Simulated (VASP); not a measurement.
# Where the states of SrO lie

SrO, cubic, space group Fm3̄m (No. 225); a = 5.169 Å. Computed with r²SCAN in VASP (13 × 13 × 13 k-points). The cell was relaxed with r²SCAN. Zero is the top of the valence band.

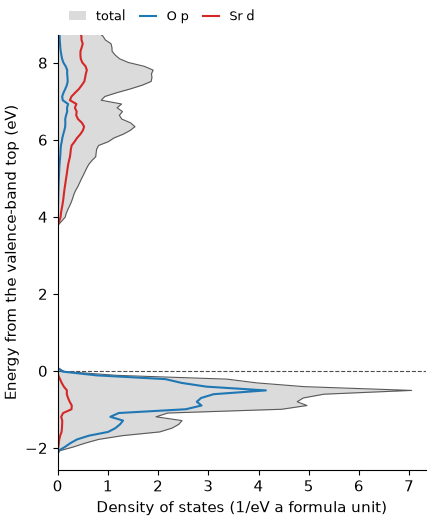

On the mesh of the run the filled and the empty states are 3.78 eV apart. A run along a band path gives 3.75 eV. The filled states reach without a break from zero down to about −2.1 eV and hold 6 electrons a formula unit; taken together they are mostly O p (about 55 %). The run's other 10 electrons a formula unit lie deeper. r²SCAN as a rule gives too small a gap, so the measured one is probably larger. Shares are parts of the total, and like the curves by orbital they count only what lies inside spheres round the atoms.

Cost of the run (VASP, SCF and DOS, r2SCAN, SrO, 2 atoms, k-mesh 13×13×13, cutoff 520 eV): 66 s of wall time on 2 MPI ranks of Intel Xeon 6975P-C (Granite Rapids), shared host.
